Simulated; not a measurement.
# C₁₀H₈: a spread of methods and bases

Aim: run C₁₀H₈ under a spread of inputs, and see what each costs and gives.

Computed with an electronic-structure code, Gaussian basis. Level: the settings change from run to run.

### Step 1. The molecule

An earlier PBE0-D4 in a triple-zeta def2 set relaxation fixed the geometry.

18 atoms, charge 0, spin multiplicity 1.

Atoms are counted from 1 here; the program's logs count them from 0.

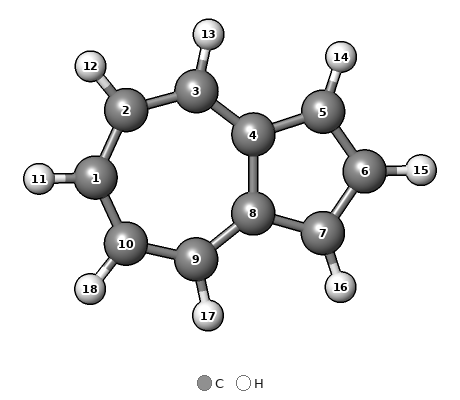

The geometry (carbon grey, hydrogen white); atoms are numbered from 1 in the order of the file.

### Step 2. PBE/pcseg-2

Set apart from the defaults: atoms shaken by 0.08 Å, a point charge of 1.00 e beside it.

Input file in.yaml:

```yaml
crystal:
  periodic: [false, false, false]
  atoms:
    - {symbol: C, position_ang: [1.322662, -1.871118, 0.474871]}
    - {symbol: C, position_ang: [1.773903, -1.107330, -0.623749]}
    - {symbol: C, position_ang: [1.196912, -0.058160, -1.012909]}
    - {symbol: C, position_ang: [-0.004625, 0.767702, -0.628724]}
    - {symbol: C, position_ang: [-0.370147, 1.779095, -1.287623]}
    - {symbol: C, position_ang: [-1.501749, 2.256000, -0.820220]}
    - {symbol: C, position_ang: [-1.785170, 1.170157, 0.377944]}
    - {symbol: C, position_ang: [-0.767552, 0.404995, 0.458253]}
    - {symbol: C, position_ang: [-0.724106, -0.673771, 1.308951]}
    - {symbol: C, position_ang: [0.221181, -1.799964, 1.506240]}
    - {symbol: H, position_ang: [2.036845, -2.805088, 0.839745]}
    - {symbol: H, position_ang: [2.634059, -1.524774, -1.122026]}
    - {symbol: H, position_ang: [1.716937, 0.265494, -2.024216]}
    - {symbol: H, position_ang: [0.078534, 2.219470, -2.297008]}
    - {symbol: H, position_ang: [-2.117021, 3.095762, -0.939470]}
    - {symbol: H, position_ang: [-2.600852, 1.497308, 1.152510]}
    - {symbol: H, position_ang: [-1.320307, -0.803653, 2.188411]}
    - {symbol: H, position_ang: [0.187114, -2.375615, 2.130732]}
basis:
  gaussian: {orbitals: pcseg-2, point_charges: [{charge: 1.00, position_ang: [6.674, -0.038, 0.307]}]}
hamiltonian: {xc: {name: PBE}}
```

Run with:

```console
$ dft run in.yaml --threads 2 --pin off --events-out ev --progress --plain --max-ram 22528MiB --backend cuda --devices 0, --max-vram 18GiB
```

What it wrote:

```text
Functional definition: PBE
  name "PBE"
  cite "Perdew, Burke & Ernzerhof, Phys. Rev. Lett. 77, 3865 (1996) doi:10.1103/PhysRevLett.77.3865"
  parent pbe
  parameter kappa = 0.804
  parameter beta = 0.06672455060314922
  exchange = pbe_x(kappa = kappa, mu = beta*pi^2/3)
  correlation = pbe_c(beta = beta)
2016 factors; their error is unknown
mean field evaluation 1: about -10456.1820 eV, gradient 1.0e2 eV
mean field evaluation 2: about -10331.2086 eV, gradient 2.2e2 eV
mean field evaluation 4: about -10468.2377 eV, gradient 6.7e1 eV
mean field evaluation 8: about -10482.9436 eV, gradient 2.6e0 eV
mean field evaluation 16: about -10482.8215 eV, gradient 5.3e-2 eV
mean field -10482.82152648 eV, -385.2365855864 hartree, gradient 6.5e-5 eV, S^2 0.000000; 0 other end points of the search recorded, 0 dependent functions left out
reference -10482.82158663 eV, -385.2365877971 hartree; 34, 34 occupied and 378, 378 virtual orbitals, 2016 factors
Total energy: -10482.82158663 eV, -385.2365877971 hartree
```

Run time: 2.7 s. Hardware: 1 × H100 (card shared with other runs) with 2 threads of AMD EPYC 7R13, shared host; peak host memory 0.92 GiB.

### Step 3. PBEsol/6-31G*

This run has charge +1, multiplicity 2, atoms shaken by 0.08 Å, a grid of angular degree 47, a point charge of 0.50 e beside it, D3(BJ) dispersion.

Input file in.yaml:

```yaml
crystal:
  periodic: [false, false, false]
  atoms:
    - {symbol: C, position_ang: [1.417081, -1.922485, 0.668928]}
    - {symbol: C, position_ang: [1.843221, -1.213187, -0.503281]}
    - {symbol: C, position_ang: [1.238864, -0.202754, -1.127876]}
    - {symbol: C, position_ang: [0.090234, 0.522771, -0.680436]}
    - {symbol: C, position_ang: [-0.494198, 1.816858, -1.438386]}
    - {symbol: C, position_ang: [-1.679652, 2.139218, -0.577518]}
    - {symbol: C, position_ang: [-1.802111, 1.304016, 0.286250]}
    - {symbol: C, position_ang: [-0.780728, 0.166518, 0.370894]}
    - {symbol: C, position_ang: [-0.939790, -0.651803, 1.358256]}
    - {symbol: C, position_ang: [0.359864, -1.781904, 1.536388]}
    - {symbol: H, position_ang: [2.106678, -2.802703, 0.808979]}
    - {symbol: H, position_ang: [2.633721, -1.473542, -0.912746]}
    - {symbol: H, position_ang: [1.786844, 0.330255, -1.985486]}
    - {symbol: H, position_ang: [0.003510, 2.215313, -2.276910]}
    - {symbol: H, position_ang: [-2.213298, 3.019047, -0.853088]}
    - {symbol: H, position_ang: [-2.551891, 1.279835, 1.003056]}
    - {symbol: H, position_ang: [-1.461222, -0.704673, 2.066219]}
    - {symbol: H, position_ang: [0.173263, -2.272700, 2.204092]}
basis:
  gaussian: {orbitals: "6-31G*", final_grid: {core_spheres: 20, valence_spheres: 16, degree: 47}, point_charges: [{charge: 0.50, position_ang: [6.390, -0.646, -0.218]}]}
total_charge: 1
magnetization: {spin_polarized: true, initial_magnetization: 1}
hamiltonian: {xc: {name: PBEsol}, dispersion: d3bj}
output: {forces: true}
```

Run with:

```console
$ dft run in.yaml --threads 2 --pin off --events-out ev --progress --plain --max-ram 22528MiB --backend cpu
```

What it wrote:

```text
Functional definition: PBEsol
  name "PBEsol"
  cite "Perdew et al., Phys. Rev. Lett. 100, 136406 (2008) doi:10.1103/PhysRevLett.100.136406"
  cite "Perdew, Burke & Ernzerhof, Phys. Rev. Lett. 77, 3865 (1996) doi:10.1103/PhysRevLett.77.3865"
  parent pbesol
  exchange = pbesol_x
  correlation = pbesol_c
1974 factors; their error is unknown
mean field evaluation 1: about -10408.0266 eV, gradient 5.7e1 eV
mean field evaluation 2: about -10384.4148 eV, gradient 8.6e1 eV
mean field evaluation 4: about -10424.0267 eV, gradient 1.4e1 eV
mean field evaluation 8: about -10425.2548 eV, gradient 5.8e-1 eV
mean field evaluation 16: about -10425.0700 eV, gradient 1.4e-2 eV
mean field -10425.07004156 eV, -383.1142576610 hartree, gradient 7.5e-5 eV, S^2 0.758543; 0 other end points of the search recorded, 0 dependent functions left out
the calculation of the forces begins
reference -10425.07007485 eV, -383.1142588843 hartree; 34, 33 occupied and 132, 133 virtual orbitals, 1974 factors
Total energy: -10425.30461058 eV, -383.1228779136 hartree
Atom 0 at     1.417081    -1.922485     0.668928 Å, force     0.887815    -1.011124    -0.355202 eV/Å
Atom 1 at     1.843221    -1.213187    -0.503281 Å, force    -7.343442     0.682020     5.439106 eV/Å
Atom 2 at     1.238864    -0.202754    -1.127876 Å, force    -1.381794     4.695469    -1.684137 eV/Å
Atom 3 at     0.090234     0.522771    -0.680436 Å, force     0.814740     0.967880    -3.289843 eV/Å
Atom 4 at    -0.494198     1.816858    -1.438386 Å, force    -0.358569    -4.226267     5.068384 eV/Å
Atom 5 at    -1.679652     2.139218    -0.577518 Å, force     4.120320     7.597191   -10.912089 eV/Å
Atom 6 at    -1.802111     1.304016     0.286250 Å, force    -0.498428    -8.924549     8.191226 eV/Å
Atom 7 at    -0.780728     0.166518     0.370894 Å, force    -2.701542     5.542572    -2.452975 eV/Å
Atom 8 at    -0.939790    -0.651803     1.358256 Å, force    14.183312    -5.518017    -8.169325 eV/Å
Atom 9 at     0.359864    -1.781904     1.536388 Å, force    -0.082460    13.226383   -14.827719 eV/Å
Atom 10 at     2.106678    -2.802703     0.808979 Å, force    -0.568089     0.538391     0.556866 eV/Å
Atom 11 at     2.633721    -1.473542    -0.912746 Å, force     8.136304    -3.191298    -3.853723 eV/Å
Atom 12 at     1.786844     0.330255    -1.985486 Å, force    -0.635186    -1.004305     0.769257 eV/Å
Atom 13 at     0.003510     2.215313    -2.276910 Å, force     0.431188     0.939884    -1.323973 eV/Å
Atom 14 at    -2.213298     3.019047    -0.853088 Å, force    -0.998439     0.820157     0.176228 eV/Å
Atom 15 at    -2.551891     1.279835     1.003056 Å, force    -1.862086     0.101191     1.668813 eV/Å
Atom 16 at    -1.461222    -0.704673     2.066219 Å, force    -9.075679    -0.441151    10.851357 eV/Å
Atom 17 at     0.173263    -2.272700     2.204092 Å, force    -3.236936   -10.805758    14.134959 eV/Å
Dipole moment:    -0.099456     0.091879    -0.000488 e Å
```

It took 11 s on 2 threads of AMD EPYC 7R13, shared host; peak memory 0.42 GiB.

Largest force 19.870 eV/Å, ⟨S²⟩ 0.759.

### Step 4. PBEsol/ANO-RCC-VTZP

Options: D4 dispersion, high accuracy.

Input file in.yaml:

```yaml
crystal:
  periodic: [false, false, false]
  atoms:
    - {symbol: C, position_ang: [1.374058, -1.914205, 0.601942]}
    - {symbol: C, position_ang: [1.801179, -1.210430, -0.516739]}
    - {symbol: C, position_ang: [1.234449, -0.085445, -1.101485]}
    - {symbol: C, position_ang: [0.105765, 0.617383, -0.720725]}
    - {symbol: C, position_ang: [-0.410136, 1.747882, -1.359940]}
    - {symbol: C, position_ang: [-1.553841, 2.159861, -0.672622]}
    - {symbol: C, position_ang: [-1.790366, 1.309546, 0.409603]}
    - {symbol: C, position_ang: [-0.791581, 0.332406, 0.429742]}
    - {symbol: C, position_ang: [-0.678428, -0.692893, 1.351060]}
    - {symbol: C, position_ang: [0.282027, -1.692800, 1.431171]}
    - {symbol: H, position_ang: [1.988644, -2.769373, 0.869479]}
    - {symbol: H, position_ang: [2.696871, -1.590793, -0.997111]}
    - {symbol: H, position_ang: [1.745262, 0.300131, -1.980958]}
    - {symbol: H, position_ang: [0.014232, 2.214653, -2.237642]}
    - {symbol: H, position_ang: [-2.166057, 3.011714, -0.939130]}
    - {symbol: H, position_ang: [-2.603248, 1.383394, 1.118189]}
    - {symbol: H, position_ang: [-1.450755, -0.714804, 2.116633]}
    - {symbol: H, position_ang: [0.164324, -2.394925, 2.250234]}
basis:
  gaussian: {orbitals: ANO-RCC-VTZP}
hamiltonian: {xc: {name: PBEsol}, dispersion: d4}
accuracy: high
output: {forces: true}
```

Run with:

```console
$ dft run in.yaml --threads 2 --pin off --events-out ev --progress --plain --max-ram 22528MiB --backend cuda --devices 0, --max-vram 18GiB
```

What it wrote:

```text
Functional definition: PBEsol
  name "PBEsol"
  cite "Perdew et al., Phys. Rev. Lett. 100, 136406 (2008) doi:10.1103/PhysRevLett.100.136406"
  cite "Perdew, Burke & Ernzerhof, Phys. Rev. Lett. 77, 3865 (1996) doi:10.1103/PhysRevLett.77.3865"
  parent pbesol
  exchange = pbesol_x
  correlation = pbesol_c
7874 factors; integrals over basis functions are off by at most 2.9e-9 eV
mean field evaluation 1: about -10429.9608 eV, gradient 8.6e1 eV
mean field evaluation 2: about -10371.5313 eV, gradient 1.5e2 eV
mean field evaluation 4: about -10446.8208 eV, gradient 2.7e1 eV
mean field evaluation 8: about -10448.9072 eV, gradient 8.1e-1 eV
mean field evaluation 16: about -10448.9108 eV, gradient 1.6e-3 eV
mean field -10448.91080660 eV, -383.9903896165 hartree, gradient 6.1e-8 eV, S^2 0.000000; 0 other end points of the search recorded, 0 dependent functions left out
the calculation of the forces begins
reference -10448.91081326 eV, -383.9903898612 hartree; 34, 34 occupied and 378, 378 virtual orbitals, 7874 factors
Total energy: -10449.11916420 eV, -383.9980466171 hartree
Relativity: scalar
Atom 0 at     1.374058    -1.914205     0.601942 Å, force    -0.033007     0.046171    -0.014364 eV/Å
Atom 1 at     1.801179    -1.210430    -0.516739 Å, force    -0.054700     0.013663     0.038979 eV/Å
Atom 2 at     1.234449    -0.085445    -1.101485 Å, force    -0.055869    -0.007760     0.061759 eV/Å
Atom 3 at     0.105765     0.617383    -0.720725 Å, force     0.014816    -0.063915     0.049912 eV/Å
Atom 4 at    -0.410136     1.747882    -1.359940 Å, force     0.019075     0.003742    -0.022289 eV/Å
Atom 5 at    -1.553841     2.159861    -0.672622 Å, force    -0.042671     0.059450    -0.018540 eV/Å
Atom 6 at    -1.790366     1.309546     0.409603 Å, force    -0.016480    -0.007570     0.023357 eV/Å
Atom 7 at    -0.791581     0.332406     0.429742 Å, force     0.065366    -0.047862    -0.015060 eV/Å
Atom 8 at    -0.678428    -0.692893     1.351060 Å, force     0.044422     0.024075    -0.066586 eV/Å
Atom 9 at     0.282027    -1.692800     1.431171 Å, force     0.018167     0.036767    -0.054965 eV/Å
Atom 10 at     1.988644    -2.769373     0.869479 Å, force     0.192887    -0.268296     0.083996 eV/Å
Atom 11 at     2.696871    -1.590793    -0.997111 Å, force     0.282080    -0.120301    -0.150897 eV/Å
Atom 12 at     1.745262     0.300131    -1.980958 Å, force     0.156400     0.131438    -0.282648 eV/Å
Atom 13 at     0.014232     2.214653    -2.237642 Å, force     0.138491     0.140466    -0.274545 eV/Å
Atom 14 at    -2.166057     3.011714    -0.939130 Å, force    -0.188951     0.262995    -0.082245 eV/Å
Atom 15 at    -2.603248     1.383394     1.118189 Å, force    -0.251447     0.016647     0.225332 eV/Å
Atom 16 at    -1.450755    -0.714804     2.116633 Å, force    -0.251978     0.001791     0.241120 eV/Å
Atom 17 at     0.164324    -2.394925     2.250234 Å, force    -0.036600    -0.221501     0.257684 eV/Å
Dipole moment:     0.103925    -0.144634     0.045236 e Å
```

Wall time 1.9 min (1 × H100 (card shared with other runs) with 2 threads of AMD EPYC 7R13, shared host); peak host memory 2.6 GiB.

Largest force 0.349 eV/Å, dipole 0.88 D.

### Step 5. B2GP-PLYP/cc-pVTZ-DK

This run has multiplicity 3, the search for lower states set to off.

in.yaml: that of step 4 with these lines changed.

```diff
@@ -22,5 +22,6 @@
 basis:
-  gaussian: {orbitals: ANO-RCC-VTZP}
-hamiltonian: {xc: {name: PBEsol}, dispersion: d4}
-accuracy: high
+  gaussian: {orbitals: cc-pVTZ-DK}
+magnetization: {spin_polarized: true, initial_magnetization: 2}
+hamiltonian: {xc: {name: B2GP-PLYP}}
+scf: {lower_state_search: off}
 output: {forces: true}
```

Same command.

What it wrote:

```text
Functional definition: B2GP-PLYP
  name "B2GP-PLYP"
  cite "Karton, Tarnopolsky, Lamère, Schatz & Martin, J. Phys. Chem. A 112, 12868 (2008) doi:10.1021/jp801805p"
  cite "Becke, Phys. Rev. A 38, 3098 (1988) doi:10.1103/PhysRevA.38.3098"
  cite "Lee, Yang & Parr, Phys. Rev. B 37, 785 (1988) doi:10.1103/PhysRevB.37.785"
  parameter a = 0.65
  parameter c = 0.36
  exchange = (1 - a)*b88_x + a*exact_x
  correlation = (1 - c)*lyp_c + c*(mp2_os + mp2_ss)
these checks for a lower state are left out or cut short: starts, cluster_reference, orbital_swaps, neighbouring_geometries, increment
2384 factors; integrals over basis functions are off by at most 9.1e-4 eV
mean field evaluation 1: about -10468.1430 eV, gradient 3.6e1 eV
mean field evaluation 2: about -10468.6497 eV, gradient 3.6e1 eV
mean field evaluation 4: about -10475.2695 eV, gradient 4.3e0 eV
mean field evaluation 8: about -10475.3968 eV, gradient 6.9e-1 eV
mean field evaluation 16: about -10475.4213 eV, gradient 3.9e-2 eV
mean field evaluation 32: about -10475.4215 eV, gradient 4.6e-5 eV
mean field -10475.43913760 eV, -384.9652877992 hartree, gradient 2.2e-6 eV, S^2 2.096704; 0 other end points of the search recorded, 0 dependent functions left out
10 core orbitals not correlated: weight in the atoms' cores, before any rotation towards them, 1.000 or more for the frozen orbitals, at most 0.000 for the correlated occupied ones
reference -10475.43927925 eV, -384.9652930045 hartree; 25, 23 occupied and 377, 379 virtual orbitals, 2384 factors
second order -48.30909454 eV of doubles, -0.00000000 eV of singles
the calculation of the forces begins
Total energy: -10492.83055328 eV, -385.6044105370 hartree
Relativity: scalar
Atom 0 at     1.374058    -1.914205     0.601942 Å, force     2.152559    -0.874502    -1.193852 eV/Å
Atom 1 at     1.801179    -1.210430    -0.516739 Å, force    -1.173560     0.708884     0.418196 eV/Å
Atom 2 at     1.234449    -0.085445    -1.101485 Å, force     2.728893    -1.602451    -1.017747 eV/Å
Atom 3 at     0.105765     0.617383    -0.720725 Å, force    -3.204548    -0.624457     3.713362 eV/Å
Atom 4 at    -0.410136     1.747882    -1.359940 Å, force    -0.406121     0.105006     0.285385 eV/Å
Atom 5 at    -1.553841     2.159861    -0.672622 Å, force    -1.420876     1.384604    -0.023103 eV/Å
Atom 6 at    -1.790366     1.309546     0.409603 Å, force    -0.439094     1.336915    -0.920472 eV/Å
Atom 7 at    -0.791581     0.332406     0.429742 Å, force     3.463727     0.324154    -3.661389 eV/Å
Atom 8 at    -0.678428    -0.692893     1.351060 Å, force     0.521437    -2.436767     1.946946 eV/Å
Atom 9 at     0.282027    -1.692800     1.431171 Å, force    -2.262249     1.738733     0.430354 eV/Å
Atom 10 at     1.988644    -2.769373     0.869479 Å, force    -0.107323     0.166928    -0.064282 eV/Å
Atom 11 at     2.696871    -1.590793    -0.997111 Å, force    -0.112795     0.067257     0.040872 eV/Å
Atom 12 at     1.745262     0.300131    -1.980958 Å, force    -0.026110    -0.123818     0.149617 eV/Å
Atom 13 at     0.014232     2.214653    -2.237642 Å, force    -0.062375    -0.031438     0.091651 eV/Å
Atom 14 at    -2.166057     3.011714    -0.939130 Å, force     0.133443    -0.197879     0.070455 eV/Å
Atom 15 at    -2.603248     1.383394     1.118189 Å, force     0.077302     0.011959    -0.086551 eV/Å
Atom 16 at    -1.450755    -0.714804     2.116633 Å, force     0.164804    -0.067533    -0.090345 eV/Å
Atom 17 at     0.164324    -2.394925     2.250234 Å, force    -0.027111     0.114405    -0.089098 eV/Å
Dipole moment:    -0.063682     0.060862     0.000151 e Å
Checks for a lower state left out: starts, cluster_reference, orbital_swaps, neighbouring_geometries, increment
```

It took 23 s on 1 × H100 (card shared with other runs) with 2 threads of AMD EPYC 7R13, shared host; peak host memory 2.9 GiB.

Largest force 5.051 eV/Å, dipole 0.42 D, ⟨S²⟩ 2.097.

### Step 6. LC-wPBE/ANO-RCC-VTZP

Set apart from the defaults: density fitting with cc-pVTZ-jkfit.

in.yaml: that of step 5 with these lines changed.

```diff
@@ -22,6 +22,4 @@
 basis:
-  gaussian: {orbitals: cc-pVTZ-DK}
-magnetization: {spin_polarized: true, initial_magnetization: 2}
-hamiltonian: {xc: {name: B2GP-PLYP}}
-scf: {lower_state_search: off}
+  gaussian: {orbitals: ANO-RCC-VTZP, fitting: {mean_field: cc-pVTZ-jkfit}}
+hamiltonian: {xc: {name: LC-wPBE}}
 output: {forces: true}
```

Same command.

What it wrote:

```text
Functional definition: LC-wPBE
  name "LC-wPBE"
  cite "Vydrov & Scuseria, J. Chem. Phys. 125, 234109 (2006) doi:10.1063/1.2409292"
  cite "Heyd & Scuseria, J. Chem. Phys. 120, 7274 (2004) doi:10.1063/1.1668634"
  cite "Ernzerhof & Perdew, J. Chem. Phys. 109, 3313 (1998) doi:10.1063/1.476928"
  cite "Perdew, Burke & Ernzerhof, Phys. Rev. Lett. 77, 3865 (1996) doi:10.1103/PhysRevLett.77.3865"
  parent pbe
  parameter omega = 0.4/bohr
  exchange = pbe_x_sr(omega) + exact_x_lr(omega)
  correlation = pbe_c
1030 factors; integrals over basis functions are off by at most 3.7e-1 eV
1030 factors; integrals over basis functions are off by at most 6.1e-3 eV
mean field evaluation 1: about -10493.5196 eV, gradient 4.7e1 eV
mean field evaluation 2: about -10497.0635 eV, gradient 2.8e1 eV
mean field evaluation 4: about -10498.8952 eV, gradient 3.1e0 eV
mean field evaluation 8: about -10498.9349 eV, gradient 4.6e-2 eV
mean field evaluation 16: about -10498.9349 eV, gradient 5.8e-5 eV
mean field -10498.93493354 eV, -385.8287423741 hartree, gradient 2.0e-5 eV, S^2 0.000000; 0 other end points of the search recorded, 0 dependent functions left out
the calculation of the forces begins
reference -10498.93493355 eV, -385.8287423744 hartree; 34, 34 occupied and 378, 378 virtual orbitals, 1030 factors
Total energy: -10498.93493355 eV, -385.8287423744 hartree
Relativity: scalar
Atom 0 at     1.374058    -1.914205     0.601942 Å, force    -0.106424     0.148317    -0.046292 eV/Å
Atom 1 at     1.801179    -1.210430    -0.516739 Å, force    -0.124517     0.073940     0.045684 eV/Å
Atom 2 at     1.234449    -0.085445    -1.101485 Å, force     0.007208    -0.126643     0.120479 eV/Å
Atom 3 at     0.105765     0.617383    -0.720725 Å, force    -0.070197     0.071660    -0.004487 eV/Å
Atom 4 at    -0.410136     1.747882    -1.359940 Å, force    -0.112849    -0.066577     0.175375 eV/Å
Atom 5 at    -1.553841     2.159861    -0.672622 Å, force     0.176754    -0.245903     0.077004 eV/Å
Atom 6 at    -1.790366     1.309546     0.409603 Å, force     0.148677     0.016508    -0.159854 eV/Å
Atom 7 at    -0.791581     0.332406     0.429742 Å, force    -0.039881     0.081236    -0.043484 eV/Å
Atom 8 at    -0.678428    -0.692893     1.351060 Å, force     0.143892    -0.083185    -0.054547 eV/Å
Atom 9 at     0.282027    -1.692800     1.431171 Å, force    -0.008465     0.110684    -0.103712 eV/Å
Atom 10 at     1.988644    -2.769373     0.869479 Å, force    -0.033136     0.046212    -0.014392 eV/Å
Atom 11 at     2.696871    -1.590793    -0.997111 Å, force    -0.045523     0.019074     0.024535 eV/Å
Atom 12 at     1.745262     0.300131    -1.980958 Å, force    -0.030301    -0.023175     0.052554 eV/Å
Atom 13 at     0.014232     2.214653    -2.237642 Å, force    -0.016270    -0.018906     0.034638 eV/Å
Atom 14 at    -2.166057     3.011714    -0.939130 Å, force     0.026257    -0.036445     0.011440 eV/Å
Atom 15 at    -2.603248     1.383394     1.118189 Å, force     0.032298    -0.003465    -0.027708 eV/Å
Atom 16 at    -1.450755    -0.714804     2.116633 Å, force     0.046339     0.001213    -0.045465 eV/Å
Atom 17 at     0.164324    -2.394925     2.250234 Å, force     0.006139     0.035457    -0.041769 eV/Å
Dipole moment:     0.159510    -0.221982     0.069433 e Å
```

It took 12 s on 1 × H100 (card shared with other runs) with 2 threads of AMD EPYC 7R13, shared host; peak host memory 1.5 GiB.

Largest force 0.312 eV/Å, dipole 1.35 D.

(Continued in part 2 of 2.)
